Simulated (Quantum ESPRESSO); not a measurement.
# How the atoms of MgS vibrate

MgS (space group P6₃mc, No. 186). Drawn is one of the zone-centre modes. The arrows give direction and relative size of each atom's displacement. Modes computed with LDA in Quantum ESPRESSO (a plane-wave cutoff of 612 eV and 6 × 6 × 4 k-points), at the computed lattice constants.

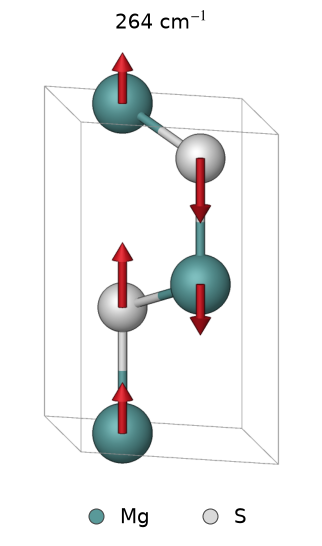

The mode at 264 cm⁻¹: S has 68 % of the kinetic energy. It absorbs no infrared light.

This is not the usual form of MgS, which has the space group Fm3̄m.

Wall times in the study that this comes from, which may hold more runs than are used here (LDA, MgS, 4 atoms, k-mesh 6×6×4, cutoff 45 Ry), on shared hosts:

| program | run | hardware | wall time |
| --- | --- | --- | --- |
| Quantum ESPRESSO's pw.x | SCF | 4 MPI ranks of Arm Neoverse V1 | 13 s |
| Quantum ESPRESSO's ph.x | phonons by linear response | 4 MPI ranks of Arm Neoverse V1 | 6.3 min |
| Quantum ESPRESSO's dynmat.x | zone-centre modes, IR and Raman | 1 thread of Arm Neoverse V1 | 0.46 s |

Each time is that of one step. Some steps read the files of earlier runs, which need not all be listed here.

[This study's Quantum ESPRESSO runs used version 7.5.]
